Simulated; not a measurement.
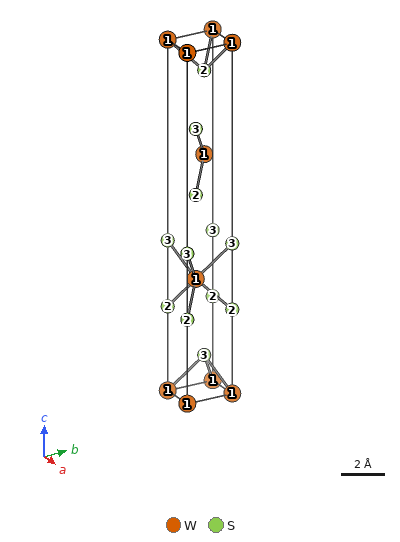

The input geometry (ball-and-stick view of the cell 3 times as large as that of the calculation, set on its symmetry axes, seen slightly off an axis; atoms are numbered from 1 in the order of the input).

## Single-point calculation, with input and output: WS₂

WS₂ (R3m, 3 atoms in the cell), computed with DFT, PBE, dispersion d3bj, plane waves, PAW, no spin polarisation.

The structure derives from an entry of the Crystallography Open Database. Figures and captions count atoms from 1; the log counts them from 0 in places.

## The input
```yaml
crystal:
  lattice:
    - [1.5432907994, 0.8910193585, 5.5763044605]
    - [-1.5432907994, 0.8910193585, 5.5763044605]
    - [0.0, -1.7820387169, 5.5763044605]
  atoms:
    - { symbol: W, position: [-0.0005749678, -0.0005749678, -0.0005749678] }
    - { symbol: S, position: [0.7600845561, 0.7600845561, 0.7600845561] }
    - { symbol: S, position: [0.5717904117, 0.5717904117, 0.5717904117] }
basis:
  ecutwfc: "51.4 Ry"
kpoints:
  mp_grid: { grid: [12, 12, 12] }
hamiltonian:
  xc: pbe
  dispersion: d3bj
scf:
  occupations: { method: methfessel_paxton, width: 0.2 }
output:
  forces: true
  eigenvalues: true
  stress: true
```

Machine: 1 thread of Arm Neoverse V1, 24 GiB of memory available, shared host.

Launch command:
```bash
dft run input.yaml --threads 1 --pin off --max-ram 3072MiB --backend cpu --events-out ev --progress --plain --runs-dir out
```

## The program's output
```
basis.fft_grid_basis auto: the FFT boxes are laid along the combinations [[1, 0, -1], [0, 1, -1], [0, 0, 1]] of the cell's own vectors, 3.087, 3.087 and 5.854 Å long. The dense box has 27×27×54 points. Along the cell's own vectors, as sized, it would have 54×54×54, 4.00 times as many. Of the 6 symmetry operations that the crystal satisfies within crystal.symmetry.tolerance (time reversal apart; of a slab, those that keep its plane) the dense box along the cell's own vectors carries 6, and the one as laid loses 4 of those. basis.fft_grid_basis: typed keeps the cell's own vectors: state it where this run's energies or levels are differenced outside the engine with another run's, or held beside a run that keeps those vectors.
Engine: dft, aarch64-unknown-linux-gnu
Pseudopotentials: kind: paw
Pseudopotential: W, paw, valence charge 14, recommended cutoff 420 eV (normal), W.paw
Pseudopotential: S, paw, valence charge 6, recommended cutoff 420 eV (normal), S.paw
Functional definition: PBE
  parameter kappa = 0.804
  parameter beta = 0.06672455060314922
  exchange = pbe_x(kappa = kappa, mu = beta*pi^2/3)
  correlation = pbe_c(beta = beta)
Crystal: 3 atoms, lattice volume = 46.008 Å³
Basis set: ecut = 699.3326265218916 eV, 1975 PW (Γ), FFT grids on a1−a3, a2−a3, a3, exchange–correlation on 54×54×108 points (8 copies of the dense FFT grid, shifted against one another)
Bands: 17, of which v1, the nominal top of the filled ones, is band 13 counted from 1 (12 counted from 0)
Symmetry: 6 space group operations
Space group: R3m (ITA 160), of the structure as read, at distance tolerance 3.6e-5 Å
k-points: 189 of 1728 (time reversal used)
Non-local potential: W, projectors of the file, l = 0: 3, l = 1: 2, l = 2: 2, l = 3: 1
Non-local potential: S, projectors of the file, l = 0: 2, l = 1: 2, l = 2: 2
PAW form: soft (Blöchl's): semilocal exchange-correlation on the pseudo side does not see the compensation charge
PAW one-centre angular grid: W, 590 points (default); XC on 64 Gauss nodes
PAW one-centre angular grid: S, 110 points (default); XC on 64 Gauss nodes
Initial density: superposition of atomic densities (neutral atoms: chi_scale 0, normalization atom), corrected by the library's trained network
Initial wavefunctions: pseudopotential atomic-orbital guess
Functional: x = pbe(κ = 0.804, μ = 0.2195149727645171), c = pbe(β = 0.06672455060314922)
SCF iter   1: F=—  HF=-12192.485875 eV  |F-HF|=—  |Δ(HF+E_count)|=         —  Δρ=6.06e-3  dr2=1.51e-2  ethr=1.77e-3  ⟨swp⟩=5.0  Hψ=17299  notcnv=0
preconditioner: auto → none  [insulator: Δε(μ)=0.459 eV  Ē_g=9.241 eV  σ=0.200 eV  W_gap=0.77  n_scr=16 (ndim 8)  ℏωp=23.2 eV  f_vac=0.000  D(μ)=0.05/eV (n_scr^D=0)  ε∞_Penn≈7.3]
SCF iter   2: F=—  HF=-12192.485859 eV  |F-HF|=—  |Δ(HF+E_count)|=   1.55e-5  S|Δr|=    0.00e0  Δρ=3.00e-3  dr2=1.94e-3  ethr=5.81e-5  ⟨swp⟩=2.2  Hψ=5606  notcnv=0
SCF iter   3: F=—  HF=-12192.486880 eV  |F-HF|=—  |Δ(HF+E_count)|=   1.02e-3  S|Δr|=    0.00e0  Δρ=1.59e-3  dr2=3.22e-4  ethr=7.45e-6  ⟨swp⟩=2.0  Hψ=4532  notcnv=0
SCF iter   4: F=—  HF=-12192.487404 eV  |F-HF|=—  |Δ(HF+E_count)|=   5.24e-4  S|Δr|=    0.00e0  Δρ=6.52e-4  dr2=6.16e-5  ethr=1.24e-6  ⟨swp⟩=2.2  Hψ=4958  notcnv=0
SCF iter   5: F=—  HF=-12192.487499 eV  |F-HF|=—  |Δ(HF+E_count)|=   9.54e-5  S|Δr|=    0.00e0  Δρ=1.38e-4  dr2=3.68e-6  ethr=2.37e-7  ⟨swp⟩=2.1  Hψ=4605  notcnv=0
SCF iter   6: F=-12192.487504 eV  HF=-12192.487504 eV  |F-HF|=3.55e-8  |Δ(HF+E_count)|=   4.59e-6  S|Δr|=    0.00e0  Δρ=1.49e-5  dr2=4.19e-8  ethr=3.85e-10  ⟨swp⟩=4.9  Hψ=17563  notcnv=0
SCF 1 converged in 6 iterations: F = -12192.487504 eV  dr2 = 4.19e-8
  greatest PAW one-centre occupation: 1.000 electrons in one spin orbital (limit 2), on the W atom at site 0 (counted from 0), in its partial waves of l = 0
```

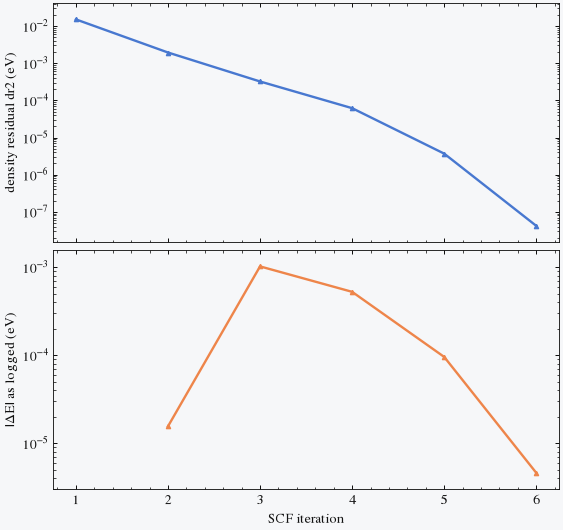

Convergence of the self-consistent field: density residual dr2 and size of the energy change against the SCF iteration. The residual falls at every step.

```
SCF converged after 6 iterations
Stability not checked: this state was not tested for a lower state beside it, because cold or Methfessel-Paxton smearing, or corrected tetrahedra, fill the levels in a way that the test cannot read (fill_not_monotonic; see scf.lower_state_search)
Free energy (F): -12192.487504 eV
Harris-Foulkes:  -12192.487504 eV  (|F-HF|=3.55e-8)
Internal energy: -12192.488284 eV  (E = F + TS)
E sigma→0 (E₀):  -12192.487699 eV
Entropy (-TS):   0.000780 eV (0.260 meV/atom)
Fermi energy:    15.216716 eV
Step filling:    the computed levels leave a gap of 0.4378 eV = 2.2 smearing widths at the electron count; against every level under it full and every level over it empty, smearing changes F+E_penalty+E_count by +0.300 meV and its σ→0 estimate by +0.105 meV
--- Per-component energies (eV) ---
  E_band       = -120.823519
  E_kinetic    = 673.119822
  E_local      = -1354.314605  (includes V_loc(G=0)·N_el)
  E_nonlocal   = 57.819934
  E_hartree    = 528.343284
  E_xc         = -464.854796
  E_vxc        = -418.703705  (∫ρ·V_xc dr)
  E_paw        = -9763.461004  (= ΣΔE_a)
  E_vpaw       = -135.433943  (= ΣTr[D̂ρ^β])
  E_aug_tail   = -0.000007  (compensation charges beyond the density's cutoff)
  E_ewald      = -1867.640616
  E_disp       = -1.500297  (pairwise vdW)
  E_smearing   = 0.000780  (= −TS)
  E_closure    = -0.000000  (closes the sum)
  Σ components = -12192.487504   (vs F -12192.487504, Δ=0.00e0)
--- Forces (eV/Å), atoms counted from 1 ---
  atom   1  W      0.00000000     0.00000000     0.00039302
  atom   2  S     -0.00000000    -0.00000000    -0.00080354
  atom   3  S      0.00000000     0.00000000     0.00042824
  max |Σ_I F_I| component: 1.77e-5 eV/Å
--- Stress (GPa, compression-positive) ---
       10.985011       0.000000      -0.000000
        0.000000      10.985011       0.000000
       -0.000000       0.000000      10.988108
  P = ⅓ Tr σ = 10.9860 GPa (109.860 kbar)
--- Band table (eV; the first three rows and the last of 189) ---
  k-point 0: bands = ["-60.0609", "-24.4341", "-24.1676", "-24.1676", "-1.9605", "0.7775", "5.7882", "10.9104", "10.9104", "12.1196", "12.1196", "12.8067", "13.8851", "16.5599", "16.5599", "17.1557", "17.1557"]
  k-point 1: bands = ["-60.0591", "-24.4282", "-24.1997", "-24.1750", "-1.8283", "0.8013", "5.9554", "10.5851", "11.0428", "11.7435", "11.9039", "12.8200", "13.8032", "16.5561", "16.7427", "16.8287", "17.0992"]
  k-point 2: bands = ["-60.0543", "-24.4120", "-24.2864", "-24.1950", "-1.4480", "0.8717", "6.4075", "9.8221", "10.9189", "11.3629", "11.4584", "12.8095", "13.3248", "16.0114", "16.7862", "17.0883", "17.3142"]
  k-point 188: bands = ["-60.0609", "-24.4344", "-24.1676", "-24.1676", "-1.1897", "-0.5798", "8.0230", "9.7268", "10.8424", "10.8424", "12.2621", "12.2621", "14.8442", "16.5772", "16.5772", "16.9761", "16.9761"]
```

## Summary

```tsv
quantity	value
outcome	converged
space group (tolerance 0.01 Å)	R3m (160)
electrons treated	26
free energy	−12192.4875 eV
Fermi energy	15.217 eV
gap on the k-point mesh	0.44 eV
pressure	10.99 GPa
largest force (length of the vector)	0.001 eV/Å
wall time	29 s
peak memory	0.58 GiB
```

Settings chosen away from the usual ones: scf.occupations.method set to methfessel_paxton (from fixed); scf.occupations.width set to 0.2; basis.ecutwfc set to 51.4 Ry (from 420). These settings are looser than, or depart from, a standard set-up, so the numbers are not reference values for this system. Spin–orbit coupling is left out, which matters for W.
